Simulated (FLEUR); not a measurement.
## NaFeO2: which magnetic order is lowest

Aim: find out whether NaFeO2 carries moments, and which collinear order costs least.

Method: PBE with U = 4.5 eV on Fe d; all-electron FLAPW, Dirac cores, scalar-relativistic bands, in FLEUR MaX-R8.1.

The database entry behind the starting cell differs from later determinations by our own check (an axis about 1.0 % short against later determinations), so it need not match the best structure at ambient conditions.

## 1. The structure

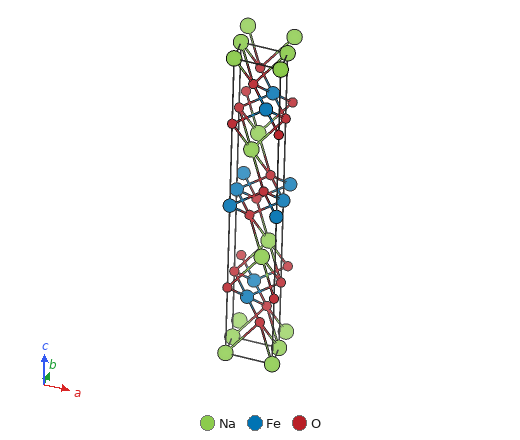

The cell as given, slightly off an axis (sodium green, iron blue, oxygen red). 1×2×1 cells are drawn. This picture shows the conventional cell, with its axes. Bonds to atoms that aren't drawn are left out. Some periodic images of atoms are drawn too.

## 2. Start 1: ferro +

The parallel start is the test of whether parallel moments hold. The U counters the self-interaction that shrinks the moments of a localised shell.

inpgen writes inp.xml from crystal.txt; cutoffs, mixing, functional, smearing and local orbitals are then set in the file. The k list default-1 (kpts.xml, not shown) is a Γ-centred 10×10×10 mesh; where the ranks do not divide the number of points, some are split in two of half the weight.

inp.xml

```
<?xml version="1.0" encoding="UTF-8" standalone="no"?>
<fleurInput fleurInputVersion="0.39">
   <comment>
      NaFeO2
   </comment>
   <calculationSetup>
      <cutoffs Kmax="4.4" Gmax="13.2" GmaxXC="13.2" numbands="0"/>
      <scfLoop itmax="120" minDistance="0.0001" maxIterBroyd="15" imix="Anderson" alpha="0.05" precondParam="0.0" spinf="2.0" sdNocoIR="T"/>
      <coreElectrons ctail="T" frcor="F" kcrel="0" coretail_lmax="0"/>
      <xcFunctional name="pbe" relativisticCorrections="F"/>
      <magnetism jspins="2"/>
      <soc l_soc="F" theta="0.0" phi="0.0" spav="F"/>
      <expertModes spex="0" secvar="F"/>
      <geometryOptimization l_f="F" forcealpha="1.0" forcemix="BFGS" epsdisp="0.00001" epsforce="0.00001"/>
      <ldaU l_linMix="F" mixParam="0.05" spinf="1.0"/>
   </calculationSetup>
   <cell>
      <bzIntegration valenceElectrons="37.0" mode="hist" fermiSmearingEnergy="0.00183747">
         <kPointListSelection listName="default-1"/>
         <xi:include xmlns:xi="http://www.w3.org/2001/XInclude" href="kpts.xml"> </xi:include>
      </bzIntegration>
      <xi:include xmlns:xi="http://www.w3.org/2001/XInclude" href="sym.xml"> </xi:include>
      <bulkLattice scale="1.0">
         <bravaisMatrix>
            <row-1>    2.8522937893976867     1.6467725870716932    10.0370090651941535</row-1>
            <row-2>   -2.8522937893976867     1.6467725870716932    10.0370090651941535</row-2>
            <row-3>    0.0000000000000000    -3.2935451742756672    10.0370090651752548</row-3>
         </bravaisMatrix>
      </bulkLattice>
   </cell>
   <atomSpecies>
      <species name="Sodium (Na)" element="Na" atomicNumber="11">
         <mtSphere radius="2.8" gridPoints="925" logIncrement="0.012"/>
         <atomicCutoffs lmax="10" lnonsphr="8"/>
         <electronConfig flipSpins="F">
            <coreConfig>(1s1/2)</coreConfig>
            <valenceConfig>(2s1/2) (2p1/2) (2p3/2) (3s1/2)</valenceConfig>
            <stateOccupation state="(3s1/2)" spinUp="0.500000" spinDown="0.500000"/>
         </electronConfig>
         <energyParameters s="3" p="3" d="3" f="4"/>
         <lo type="SCLO" l="0" n="2" eDeriv="0"/>
         <lo type="SCLO" l="1" n="2" eDeriv="0"/>
      </species>
      <species name="Iron (Fe) 4.000" element="Fe" atomicNumber="26">
         <mtSphere radius="2.3" gridPoints="761" logIncrement="0.016"/>
         <atomicCutoffs lmax="8" lnonsphr="6"/>
         <electronConfig flipSpins="F">
            <coreConfig>(1s1/2) (2s1/2) (2p1/2) (2p3/2)</coreConfig>
            <valenceConfig>(3s1/2) (3p1/2) (3p3/2) (4s1/2) (3d3/2) (3d5/2)</valenceConfig>
            <stateOccupation state="(3d3/2)" spinUp="2.0" spinDown="0.4"/>
            <stateOccupation state="(3d5/2)" spinUp="3.0" spinDown="0.6"/>
         </electronConfig>
         <energyParameters s="4" p="4" d="3" f="4"/>
         <ldaU l="2" U="4.5" J="0.0" l_amf="F"/>
         <lo type="SCLO" l="0" n="3" eDeriv="0"/>
         <lo type="SCLO" l="1" n="3" eDeriv="0"/>
      </species>
      <species name="Oxygen (O)" element="O" atomicNumber="8">
         <mtSphere radius="1.3" gridPoints="431" logIncrement="0.024"/>
         <atomicCutoffs lmax="6" lnonsphr="4"/>
         <electronConfig flipSpins="F">
            <coreConfig>(1s1/2)</coreConfig>
            <valenceConfig>(2s1/2) (2p1/2) (2p3/2)</valenceConfig>
            <stateOccupation state="(2p1/2)" spinUp="0.666667" spinDown="0.666667"/>
            <stateOccupation state="(2p3/2)" spinUp="1.333333" spinDown="1.333333"/>
         </electronConfig>
         <energyParameters s="2" p="2" d="3" f="4"/>
      </species>
   </atomSpecies>
   <atomGroups>
      <atomGroup species="Sodium (Na)">
         <relPos label="                   1">.0000000000 .0000000000 .0000000000</relPos>
         <force calculate="T" relaxXYZ="TTT"/>
      </atomGroup>
      <atomGroup species="Iron (Fe) 4.000">
         <relPos label="                   2">1.000/2.000 1.000/2.000 1.000/2.000</relPos>
         <force calculate="T" relaxXYZ="TTT"/>
      </atomGroup>
      <atomGroup species="Oxygen (O)">
         <relPos label="                   3">-.2220000000 -.2220000000 -.2220000000</relPos>
         <relPos label="                   4">.2220000000 .2220000000 .2220000000</relPos>
         <force calculate="T" relaxXYZ="TTT"/>
      </atomGroup>
   </atomGroups>
   <output dos="F" band="F" slice="F">
      <bandDOS minEnergy="-.5*Htr" maxEnergy="0.5*Htr" sigma="0.015" storeEVData="T"/>
      <plotting iplot="0" polar="F">
         <plot TwoD="T" vec1="  1.0  0.0  0.0" vec2="  0.0  1.0  0.0" vec3="  0.0  0.0  1.0" zero="  0.0  0.0  0.0" file="plot"/>
      </plotting>
      <moessbauerParams electricFieldGradient="F" isomerShift="F" coreHyperfine="F" valenceHyperfine="F"/>
   </output>
</fleurInput>
```

crystal.txt

```
NaFeO2
&input film=F cartesian=F /
1.50936887217  0.87143452463  5.31135646300
-1.50936887217  0.87143452463  5.31135646300
0.00000000000  -1.74286904933  5.31135646299
1.8897261246
1.0 1.0 1.0

4
11 0.00000000000  0.00000000000  0.00000000000
26 0.50000000000  0.50000000000  0.50000000000 : 4.000
8 0.77800000000  0.77800000000  0.77800000000
8 0.22200000000  0.22200000000  0.22200000000

&kpt div1=10 div2=10 div3=10 gamma=T /
```

Launch:

```bash
$ OMP_NUM_THREADS=1 inpgen -f crystal.txt > inpgen.log  # inp.xml is then edited as shown
$ OMP_NUM_THREADS=1 mpirun -n 4 fleur_MPI > fleur.log
```

The log of the run:

```text
Welcome to FLEUR        (www.flapw.de)
      MaX-Release 8.1          (www.max-centre.eu)

 ========== k-point set info ==========
 Selected k-point list: default-1
 k-point list type: mesh
 10 x 10 x 10
 Number of k points: 116

 ------------Calculation Setup---------------------------
 Number of MPI-tasks      :            4
 Number of PE/node        :            4
 Number of OMP-threads    :            1
 k-points in parallel     :            4
 pe's per k-point         :            1
 No of k-point loops      :           29
 Eigenvalue solver        :       lapack
 Number of basis functions:          440
 Approximate size of matrices (H+S) per k-point:         0.003 GB
 --------------------------------------------------------
 no density matrix found ... skipping LDA+U
 Reset of history
 Iteration:     1   Distance:      29.17369408 me/bohr^3
 Iteration:     2   Distance:      25.55870599 me/bohr^3
 Iteration:     3   Distance:      21.65469393 me/bohr^3
 Iteration:     4   Distance:      11.95839221 me/bohr^3
 Iteration:     5   Distance:      12.09106924 me/bohr^3
 Iteration:     6   Distance:       4.01020044 me/bohr^3
 Iteration:     7   Distance:       2.24225765 me/bohr^3
 Iteration:     8   Distance:       1.81044778 me/bohr^3
 Iteration:     9   Distance:       1.70753941 me/bohr^3
 Iteration:    10   Distance:       0.43091091 me/bohr^3
 Iteration:    11   Distance:       0.23020827 me/bohr^3
 Iteration:    12   Distance:       0.09505221 me/bohr^3
 Iteration:    13   Distance:       0.04342771 me/bohr^3
 Iteration:    14   Distance:       0.01940319 me/bohr^3
 Iteration:    15   Distance:       0.00366841 me/bohr^3
 Iteration:    16   Distance:       0.00244719 me/bohr^3
 Iteration:    17   Distance:       0.00221866 me/bohr^3
 Iteration:    18   Distance:       0.00141752 me/bohr^3
 Iteration:    19   Distance:       0.00083390 me/bohr^3
 Iteration:    20   Distance:       0.00027922 me/bohr^3
 Iteration:    21   Distance:       0.00010496 me/bohr^3
 Iteration:    22   Distance:       0.00009697 me/bohr^3

 ********************************************************************
 Run finished successfully
 Stop message:
   all done
 ********************************************************************

--- out.xml (last complete iteration) ---
<iteration numberForCurrentRun="   22" overallNumber="   22">
         [... left out ...]
         <bandgap value="1.5591379635" units="eV"/>
         <sumValenceSingleParticleEnergies value="-15.1204986867" units="Htr"/>
         <FermiEnergy value="0.4803753791" units="Htr"/>
         <valenceDensity>
            <mtCharges spin="1">
               <mtCharge atomType="1" total="4.3216032" s="1.0921121" p="3.1130960" d="0.0753428" f="0.0272863"/>
               <mtCharge atomType="2" total="9.5159805" s="1.1917087" p="3.2658146" d="4.9658393" f="0.0653673"/>
               <mtCharge atomType="3" total="2.1987959" s="0.6507577" p="1.5447512" d="0.0028637" f="0.0003585"/>
            </mtCharges>
            <mtCharges spin="2">
               <mtCharge atomType="1" total="4.2886996" s="1.0815208" p="3.1027545" d="0.0693979" f="0.0235941"/>
               <mtCharge atomType="2" total="5.2583548" s="1.1635631" p="3.2352698" d="0.7743713" f="0.0619071"/>
               <mtCharge atomType="3" total="1.9513179" s="0.6289511" p="1.3209036" d="0.0013288" f="0.0001125"/>
            </mtCharges>
            <spinDependentCharge spin="1" total="21.0000000" interstitial="2.7648245" mtSpheres="18.2351755"/>
            <spinDependentCharge spin="2" total="16.0000000" interstitial="2.5503098" mtSpheres="13.4496902"/>
            <totalCharge value="37.0000000000"/>
         </valenceDensity>
         [... left out ...]
         <allElectronCharges>
            <spinDependentCharge spin="1" total="29.0000000" interstitial="2.7648280" mtSpheres="26.2351720"/>
            <spinDependentCharge spin="2" total="24.0000000" interstitial="2.5503133" mtSpheres="21.4496867"/>
            <totalCharge value="52.9999999987"/>
         </allElectronCharges>
         <magneticMomentsInMTSpheres units="muBohr">
            <globalMagMoment atomType="1" vec="0.00000   0.00000   0.03290"/>
            <localMagMoment atomType="1" vec="0.00000   0.00000   0.03290"/>
            <globalMagMoment atomType="2" vec="0.00000   0.00000   4.25763"/>
            <localMagMoment atomType="2" vec="0.00000   0.00000   4.25763"/>
            <globalMagMoment atomType="3" vec="0.00000   0.00000   0.24748"/>
            <localMagMoment atomType="3" vec="0.00000   0.00000   0.24748"/>
         </magneticMomentsInMTSpheres>
         <moessbauerParams unitsHFF="kG" unitsIS="e/bohr^3" unitsEFG="Htr/bohr^2">
         </moessbauerParams>
         <totalEnergy value="    -1585.6803708775" units="Htr">
            <sumOfEigenvalues value="     -883.8596060216">
               <coreElectrons value="-868.7391073349"/>
               <valenceElectrons value="-15.1204986867"/>
            </sumOfEigenvalues>
            <densityCoulombPotentialIntegral value="-2373.5204847069"/>
            <densityEffectivePotentialIntegral value="-2486.9042600001"/>
            <chargeDenXCDenIntegral value="-87.5953753557"/>
            <FockExchangeEnergyValence value="0.0000000000"/>
            <FockExchangeEnergyCore value="0.0000000000"/>
            <atomTypeDependentContributions atomType="1">
               <electronNucleiInteractionDifferentMTs value="195.2001299028"/>
               <MadelungTerm value="-3.7924759127"/>
            </atomTypeDependentContributions>
            <atomTypeDependentContributions atomType="2">
               <electronNucleiInteractionDifferentMTs value="1518.9543093922"/>
               <MadelungTerm value="-12.5075474871"/>
            </atomTypeDependentContributions>
            <atomTypeDependentContributions atomType="3">
               <electronNucleiInteractionDifferentMTs value="170.7167245371"/>
               <MadelungTerm value="-13.6209048596"/>
            </atomTypeDependentContributions>
            <dftUCorrection value="-0.4226849447"/>
            <tkbTimesEntropy value="0.0000000000"/>
            <freeEnergy value="-1585.6803708775"/>
            <extrapolationTo0K value="-1585.6803708775"/>
         </totalEnergy>
         <ldaUDensityMatrix>
            <densityMatrixFor spin="1" atomType="2" uIndex="1" l="2" U="4.50000000" J="0.00000000">
               (+0.99898,+0.00000) (+0.00000,+0.00000) (+0.00000,+0.00000) (+0.00000,-0.02683) (+0.00000,+0.00000)
               (+0.00000,+0.00000) (+0.99976,+0.00000) (+0.00000,+0.00000) (+0.00000,+0.00000) (+0.00000,+0.02683)
               (+0.00000,+0.00000) (+0.00000,+0.00000) (+0.96836,+0.00000) (+0.00000,+0.00000) (+0.00000,+0.00000)
               (+0.00000,+0.02683) (+0.00000,+0.00000) (+0.00000,+0.00000) (+0.99976,+0.00000) (+0.00000,+0.00000)
               (+0.00000,+0.00000) (+0.00000,-0.02683) (+0.00000,+0.00000) (+0.00000,+0.00000) (+0.99898,+0.00000)
            </densityMatrixFor>
            <densityMatrixFor spin="2" atomType="2" uIndex="1" l="2" U="4.50000000" J="0.00000000">
               (+0.16560,+0.00000) (+0.00000,+0.00000) (+0.00000,+0.00000) (+0.00000,-0.10855) (+0.00000,+0.00000)
               (+0.00000,+0.00000) (+0.18628,+0.00000) (+0.00000,+0.00000) (+0.00000,+0.00000) (+0.00000,+0.10855)
               (+0.00000,+0.00000) (+0.00000,+0.00000) (+0.07062,+0.00000) (+0.00000,+0.00000) (+0.00000,+0.00000)
               (+0.00000,+0.10855) (+0.00000,+0.00000) (+0.00000,+0.00000) (+0.18628,+0.00000) (+0.00000,+0.00000)
               (+0.00000,+0.00000) (+0.00000,-0.10855) (+0.00000,+0.00000) (+0.00000,+0.00000) (+0.16560,+0.00000)
            </densityMatrixFor>
         </ldaUDensityMatrix>
         <ldaUDensityMatrixConvergence>
            <distance spin="1" distance="0.000000"/>
            <distance spin="2" distance="0.000002"/>
         </ldaUDensityMatrixConvergence>
         <densityConvergence units="me/bohr^3">
            <chargeDensity spin="1" distance="0.0000734212"/>
            <chargeDensity spin="2" distance="0.0000527626"/>
            <overallChargeDensity distance="0.0000969727"/>
            <spinDensity distance="0.0000833393"/>
         </densityConvergence>
      </iteration>
```

Elapsed: 2 min, on 4 MPI ranks of Intel Xeon Platinum 8223CL at 3.00GHz (Skylake/Cascade Lake), shared host; peak memory 0.36 GiB; 7.9 min of CPU time.

Spin moment in the muffin-tin sphere by atom:

```csv
atom,spin moment in the muffin-tin sphere (μB)
Na1,0.03
Fe2,4.26
O3,0.25
O4,0.25
```

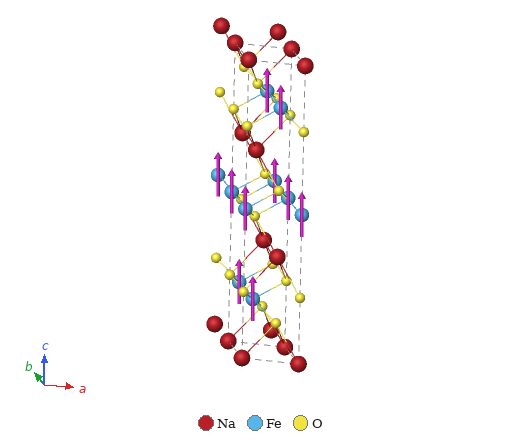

Spin moment in the muffin-tin sphere as arrows, the longest 4.26 μB. Up and down stand for the sign. Arrows give size and sign along the axis of quantisation, drawn up and down the page. Bonds to atoms that aren't drawn are left out. 1×2×1 conventional cells are drawn. Some periodic images of atoms are drawn too.

This step gave:

```
free energy                                                       : -43148.5610 eV
program's band gap on this mesh (in a metal only a level spacing) : 1.559 eV
magnetization                                                     : 5 μB
final state                                                       : ferromagnetic
```

After 22 cycles the largest moment stands at 4.26 μB.

(Continued in part 2 of 3.)

[Logs and program files are shortened in this print: banners, set-up blocks, solver, clock and traceback lines can be left out without a mark of their own.]

[Logs are printed without paths, hosts, clocks, repeated set-up lines and the standing remarks that a program may print on its own settings, such as how far it seeks lower states.]

[Hosts, paths, dates, database ids (printed as entryN), source tags and the programs' standing remarks are cut or masked in the printed files.]

[Where a cell is said to come from a database of computed structures, the database is the Materials Project.]
